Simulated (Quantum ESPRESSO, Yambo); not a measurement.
# A GW run on BiOCl (P4/nmm) in Yambo, with inputs changed

What do changed inputs do to GW on BiOCl (P4/nmm)?

Program: Yambo 5.3.0. Level of theory: PBEsol and many-body steps on it, plane waves. Results are calculated unless marked as measured.

## Step 1: The structure

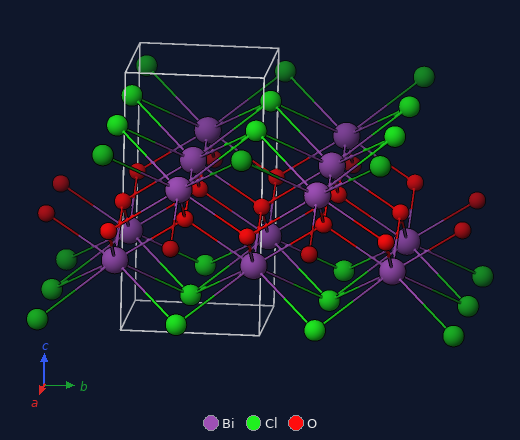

Start, viewed slightly off an axis; bismuth purple, chlorine green, oxygen red. 2×2×1 cells are drawn. Some periodic images of atoms are drawn too.

Coordinates:

```cif
data_structure
_symmetry_space_group_name_H-M 'P 1'
_symmetry_Int_Tables_number 1
_cell_length_a 3.8855
_cell_length_b 3.8855
_cell_length_c 7.3489
_cell_angle_alpha 90.000
_cell_angle_beta 90.000
_cell_angle_gamma 90.000
_cell_volume 110.95
loop_
_atom_site_label
_atom_site_type_symbol
_atom_site_fract_x
_atom_site_fract_y
_atom_site_fract_z
_atom_site_occupancy
Bi1 Bi 0.50000 0.00000 0.32904 1
Bi2 Bi 0.00000 0.50000 0.67096 1
Cl3 Cl 0.00000 0.50000 0.14720 1
Cl4 Cl 0.50000 0.00000 0.85280 1
O5 O 0.00000 0.00000 0.50000 1
O6 O 0.50000 0.50000 0.50000 1
```

The cell and positions come from the Crystallography Open Database and are kept as given unless a step says otherwise. Spin-orbit coupling is left out unless a step names it.

## Step 2: Base

This step: Yambo 5.3.0; G0W0 on PBEsol, plane waves, norm-conserving pseudopotentials.

G0W0 replaces the xc potential by the self-energy, built once from these orbitals. Only a window of levels is corrected, while the sums run over the empty bands that the input names.

File gw2.in:

```
HF_and_locXC
gw0
dyson
ppa
em1d
rim_cut
RandQpts= 1000000
RandGvec= 1 RL
EXXRLvcs= 76 Ry
VXCRLvcs= 304 Ry
Chimod= "HARTREE"
% BndsRnXp
 1 | 171 |
%
NGsBlkXp= 9 Ry
% LongDrXp
 1 | 1 | 1 |
%
% GbndRnge
 1 | 171 |
%
DysSolver= "n"
ExtendOut
PPAPntXp= 27.21138 eV
% QPkrange
 6 | 6 | 35 | 38 |
 2 | 2 | 35 | 38 |
 1 | 1 | 35 | 38 |
%
```

Started as:

```console
$ OMP_NUM_THREADS=1 mpirun -n 4 yambo -F gw2.in -J gw2 -C gw2 > gw2.log
```

Output:

```text
 Yambo, version 5.3.0

 [02] CORE Variables Setup
 =========================

  [... cell, symmetries and grids as in the set-up ...]

  [02.05] Energies & Occupations
  ==============================

  [X] === General ===
  [X] Electronic Temperature                        :  0.000000  0.000000 [eV K]
  [X] Bosonic    Temperature                        :  0.000000  0.000000 [eV K]
  [X] Finite Temperature mode                       : no
  [X] El. density                                   :  0.64895E+24 [cm-3]
  [X] Fermi Level                                   :  8.891356 [eV]

  [X] === Gaps and Widths ===
  [X] Conduction Band Min                           :  2.626958 [eV]
  [X] Valence Band Max                              :  0.000000 [eV]
  [X] Filled Bands                                  :   36
  [X] Empty Bands                                   :    37   367
  [X] Direct Gap                                    :  2.930673 [eV]
  [X] Direct Gap localized at k                     :  2
  [X] Indirect Gap                                  :  2.626958 [eV]
  [X] Indirect Gap between kpts                     :   6   2
  [X] Last valence band width                       :  0.695910 [eV]
  [X] 1st conduction band width                     :  2.003322 [eV]

 [03] Transferred momenta grid and indexing
 ==========================================

 IBZ Q-points                                      :  12
 BZ  Q-points                                      :   32

 K/Q-points units:
 rlu = crystal or reduced units; cc = cartesian coordinates; iku = interal k-units

 Q [ 1]         [rlu]:  0.000000  0.000000  0.000000
 Q [ 2]         [rlu]:  0.000000  0.000000 -0.500000
 Q [ 3]         [rlu]:  0.000000  0.250000  0.000000
 Q [ 4]         [rlu]:  0.000000  0.250000 -0.500000
 Q [ 5]         [rlu]:  0.000000 -0.500000  0.000000
 Q [ 6]         [rlu]:  0.000000 -0.500000 -0.500000
 Q [ 7]         [rlu]:  0.250000  0.250000  0.000000
 Q [ 8]         [rlu]:  0.250000  0.250000 -0.500000
 Q [ 9]         [rlu]:  0.250000 -0.500000  0.000000
 Q [10]         [rlu]:  0.250000 -0.500000 -0.500000
 Q [11]         [rlu]: -0.500000 -0.500000  0.000000
 Q [12]         [rlu]: -0.500000 -0.500000 -0.500000

 [04] Coloumb potential Random Integration (RIM)
 ===============================================

  [04.01] RIM initialization
  ==========================

  * Diagonal components only detected *

  8 x (sBL volume)        :  0.082826 [a.u.]
  sBZ random points       :  1000000
  Points outside the sBZ  :   7992674
  RL volume               :  0.331302 [a.u.]
  Integrated volume       :  0.331606 [a.u.]

  [04.02] RIM integrals
  =====================

  Gamma point sphere radius             :  0.079069 [a.u.]
  Points outside the sphere             :   799840
  [Int_sBZ(q=0) 1/q^2]*(Vol_sBZ)^(-1/3) =:  7.675753
                                 should be <:  7.795600

  Summary of Coulomb integrals for non-metallic bands |Q|[au] RIM/Bare

  Q [1] 0.100000E-4 0.984626 * Q [3] 0.213931 1.039573
  Q [2] 0.226219 1.071722 * Q [7] 0.302544 1.044481
  Q [4] 0.311354 1.052616 * Q [8] 0.377767 1.036265
  Q [5] 0.427861 1.016490 * Q [9] 0.478363 1.015688
  Q [6] 0.483984 1.017078 * Q [10] 0.529156 1.015087
  Q [11] 0.605087 1.009990 * Q [12] 0.645992 1.009529

 [WARNING] [Xp] User bands 1-171 break level degeneracy

 [05] Dipoles
 ============

  [05.01] Setup: observables and procedures
  =========================================

  [WARNING] [x,Vnl] slows the Dipoles computation. To neglect it rename the ns.kb_pp file

 [06] Dynamic Dielectric Matrix (PPA)
 ====================================

 [WR./gw2//ndb.pp]---------------------------------------------------------------
  Brillouin Zone Q/K grids (IBZ/BZ)                :   12   32   12   32
  RL vectors                                       :  10253 [WF]
  Coulomb cutoff potential                         : none
  Electronic Temperature                           :  0.000000 [K]
  Bosonic    Temperature                           :  0.000000 [K]
  PPA    diel. fun.  energies                      : Perdew, Burke & Ernzerhof SOL(X)+Perdew, Burke & Ernzerhof SOL(C)
  wavefunctions                                    : Perdew, Burke & Ernzerhof SOL(X)+Perdew, Burke & Ernzerhof SOL(C)
  Global Gauge                                     : length
  X matrix size                                    :   353
  X band range                                     :    1  171
  X e/h energy range                               : -1.000000 -1.000000 [eV]
  X Time ordering                                  : R
  X Hxc Kernel                                     : HARTREE
  X Drude frequency                                :  0.000000  0.000000
  X poles                                          :  100.0000 [o/o]
  RL vectors in the sum                            :  10253
  [r,Vnl] included                                 : yes
  Field direction                                  :  0.577350E-5  0.577350E-5  0.577350E-5
  BZ energy Double Grid                            : no
  BZ energy DbGd points                            : 0
  BZ Q point size factor                           : -1.000000
  X Optical Averaged directions                    : none

 [07] Local Exchange-Correlation + Non-Local Fock
 ================================================

 [VXC] Plane waves :   67045
 [EXS] Plane waves :   8371

 QP @ state[ 1 ] K range:  1  2
 QP @ state[ 1 ] b range:   35   38
 QP @ state[ 2 ] K range:   6   6
 QP @ state[ 2 ] b range:   35   38

 [xc] Functional : Perdew, Burke & Ernzerhof SOL(X)+Perdew, Burke & Ernzerhof SOL(C)
 [xc] LIBXC used to calculate xc functional
  PP Number of Atomic Species                      :  3
  NLCC RL compoments                               :   67045
  PP Number of Atomic Species                      :  3
  NLCC RL compoments                               :   67045

 [xc] E_xc :  -46.39211 [Ha]
      E_xc :  -92.78422 [Ry]

  Local XC kind (lXC) : Perdew, Burke & Ernzerhof SOL(X)+Perdew, Burke & Ernzerhof SOL(C)
  Non-Local XC kind (nlXC) : Hartree-Fock

  Corrections @ K [1] :  [eV]
 <35|nlXC|35> = -19.10003 -0.10278E-18 <35|lXC|35> = -15.05437  0.000000
 <36|nlXC|36> = -20.13188  0.47220E-17 <36|lXC|36> = -16.68752  0.37763E-15
 <37|nlXC|37> = -9.173246  0.38753E-18 <37|lXC|37> = -13.26145 -0.18882E-15
 <38|nlXC|38> = -9.134429  0.83239E-18 <38|lXC|38> = -13.21543  0.000000

  Corrections @ K [2] :  [eV]
 <35|nlXC|35> = -22.10227 -0.14217E-16 <35|lXC|35> = -18.15270  0.94408E-16
 <36|nlXC|36> = -18.55190 -0.18828E-16 <36|lXC|36> = -14.79486 -0.94408E-16
[...]
Corrections @ K [6] :  [eV]
[...]
<36|nlXC|36> = -19.65600  0.27951E-17 <36|lXC|36> = -16.34248 -0.47204E-16
 <37|nlXC|37> = -9.315916  0.12012E-17 <37|lXC|37> = -13.49397  0.47204E-16
 <38|nlXC|38> = -9.315919  0.63180E-18 <38|lXC|38> = -13.49397 -0.18882E-15

 [08] Dyson equation: Newton solver
 ==================================

  [08.01] G0W0 (W PPA)
  ====================

  [  GW  ] Bands range     :    1  171
  [GW/PPA] G damping       :  0.100000 [eV]

  QP @ state[ 1 ] K range:  1  2
  QP @ state[ 1 ] b range:   35   38
  QP @ state[ 2 ] K range:   6   6
  QP @ state[ 2 ] b range:   35   38

   Sc/G bands                                       :    1  171
   Sc/G damping                                     :  0.100000 ev
   Sc bands terminator                              : no
   Sx RL components                                 :   8371

   QP @ state[ 1 ] K range                          :  1  2
   QP @ state[ 1 ] b range                          :   35   38
   QP @ state[ 2 ] K range                          :   6   6
   QP @ state[ 2 ] b range                          :   35   38
   GF energies kind                                 : Perdew, Burke & Ernzerhof SOL(X)+Perdew, Burke & Ernzerhof SOL(C)
   GF WF`s kind                                     : Perdew, Burke & Ernzerhof SOL(X)+Perdew, Burke & Ernzerhof SOL(C)
   Xs energies kind                                 : Perdew, Burke & Ernzerhof SOL(X)+Perdew, Burke & Ernzerhof SOL(C)
   Xs WF`s kind                                     : Perdew, Burke & Ernzerhof SOL(X)+Perdew, Burke & Ernzerhof SOL(C)

 [11] Game Over & Game summary
```

The job ended after 6.3 min (4 MPI ranks of Arm Neoverse V2, shared host; peak memory 3.4 GiB; 25 min of CPU time).

Numbers from this step:

- G0W0 gap on the points computed: 3.755 eV
- starting gap on the mesh: 2.627 eV
- k of the valence top: 0, -0.5, -0.5
- k of the conduction bottom: 0, 0, -0.5
- least direct G0W0 gap on the computed points: 3.771 eV
- Z at the valence top: 0.7934
- Z at the conduction bottom: 0.8335

The gap on the mesh goes from 2.63 eV to 3.75 eV, a correction of +1.13 eV.

## Step 3: Core charge in Vxc

gw6.in, as its differences from gw2.in of step 2:

```diff
@@ -29 +29,2 @@
 %
+UseNLCC
```

Started as:

```console
$ OMP_NUM_THREADS=1 mpirun -n 4 yambo -F gw6.in -J gw6,gw2_W -C gw6 > gw6.log
```

Output:

```text
 Yambo, version 5.3.0

 [02] CORE Variables Setup
 =========================

  [... cell, symmetries and grids as in the set-up ...]

  [02.05] Energies & Occupations
  ==============================

  [X] === General ===
  [X] Electronic Temperature                        :  0.000000  0.000000 [eV K]
  [X] Bosonic    Temperature                        :  0.000000  0.000000 [eV K]
  [X] Finite Temperature mode                       : no
  [X] El. density                                   :  0.64895E+24 [cm-3]
  [X] Fermi Level                                   :  8.891356 [eV]

  [X] === Gaps and Widths ===
  [X] Conduction Band Min                           :  2.626958 [eV]
  [X] Valence Band Max                              :  0.000000 [eV]
  [X] Filled Bands                                  :   36
  [X] Empty Bands                                   :    37   367
  [X] Direct Gap                                    :  2.930673 [eV]
  [X] Direct Gap localized at k                     :  2
  [X] Indirect Gap                                  :  2.626958 [eV]
  [X] Indirect Gap between kpts                     :   6   2
  [X] Last valence band width                       :  0.695910 [eV]
  [X] 1st conduction band width                     :  2.003322 [eV]

 [03] Transferred momenta grid and indexing
 ==========================================

 IBZ Q-points                                      :  12
 BZ  Q-points                                      :   32

 K/Q-points units:
 rlu = crystal or reduced units; cc = cartesian coordinates; iku = interal k-units

 Q [ 1]         [rlu]:  0.000000  0.000000  0.000000
 Q [ 2]         [rlu]:  0.000000  0.000000 -0.500000
 Q [ 3]         [rlu]:  0.000000  0.250000  0.000000
[...]
Q [ 8]         [rlu]:  0.250000  0.250000 -0.500000
 Q [ 9]         [rlu]:  0.250000 -0.500000  0.000000
 Q [10]         [rlu]:  0.250000 -0.500000 -0.500000
 Q [11]         [rlu]: -0.500000 -0.500000  0.000000
 Q [12]         [rlu]: -0.500000 -0.500000 -0.500000

 [04] Coloumb potential Random Integration (RIM)
 ===============================================

 Summary of Coulomb integrals for non-metallic bands |Q|[au] RIM/Bare

 Q [1] 0.100000E-4 0.984626 * Q [3] 0.213931 1.039573
 Q [2] 0.226219 1.071722 * Q [7] 0.302544 1.044481
 Q [4] 0.311354 1.052616 * Q [8] 0.377767 1.036265
 Q [5] 0.427861 1.016490 * Q [9] 0.478363 1.015688
 Q [6] 0.483984 1.017078 * Q [10] 0.529156 1.015087
 Q [11] 0.605087 1.009990 * Q [12] 0.645992 1.009529

 [WARNING] [Xp] User bands 1-171 break level degeneracy

 [05] Dipoles
 ============

  [05.01] Setup: observables and procedures
  =========================================

 [06] Dynamic Dielectric Matrix (PPA)
 ====================================

   Sc/G bands                                       :    1  171
   Sc/G damping                                     :  0.100000 ev
   Sc bands terminator                              : no
   Sx RL components                                 :   8371

   QP @ state[ 1 ] K range                          :  1  2
   QP @ state[ 1 ] b range                          :   35   38
   QP @ state[ 2 ] K range                          :   6   6
   QP @ state[ 2 ] b range                          :   35   38
   GF energies kind                                 : Perdew, Burke & Ernzerhof SOL(X)+Perdew, Burke & Ernzerhof SOL(C)
   GF WF`s kind                                     : Perdew, Burke & Ernzerhof SOL(X)+Perdew, Burke & Ernzerhof SOL(C)
   Xs energies kind                                 : Perdew, Burke & Ernzerhof SOL(X)+Perdew, Burke & Ernzerhof SOL(C)
   Xs WF`s kind                                     : Perdew, Burke & Ernzerhof SOL(X)+Perdew, Burke & Ernzerhof SOL(C)

 [11] Game Over & Game summary
```

The job ended after 70 s (4 MPI ranks; peak memory 3.3 GiB; 4.7 min of CPU time).

This step gave:

| Property | Result |
| --- | --- |
| G0W0 gap on the points computed | 3.648 eV |
| starting gap on the mesh | 2.627 eV |
| k of the valence top | 0, -0.5, -0.5 |
| k of the conduction bottom | 0, 0, -0.5 |
| least direct G0W0 gap on the computed points | 3.772 eV |
| Z at the valence top | 0.7934 |
| Z at the conduction bottom | 0.8335 |

Against G0W0 in Yambo (4×4×2 mesh, 171 bands, screening to 122.5 eV, Godby-Needs plasmon pole), the gap moves by −0.107 eV.

[end of part 1 of 2]

[Paths, hosts, dates, memory and timing lines, banners, echoed tables and standing remarks are left out of the program output.]

[Logs are printed without paths, hosts, clocks, repeated set-up lines and the standing remarks that a program may print on its own settings, such as how far it seeks lower states.]

[Runs of the session that timed out or met a known fault of the program may be left out.]

[Hosts, paths, dates, database ids (printed as entryN), source tags and the programs' standing remarks are cut or masked in the printed files.]

[This study's Quantum ESPRESSO runs used version 7.5.]
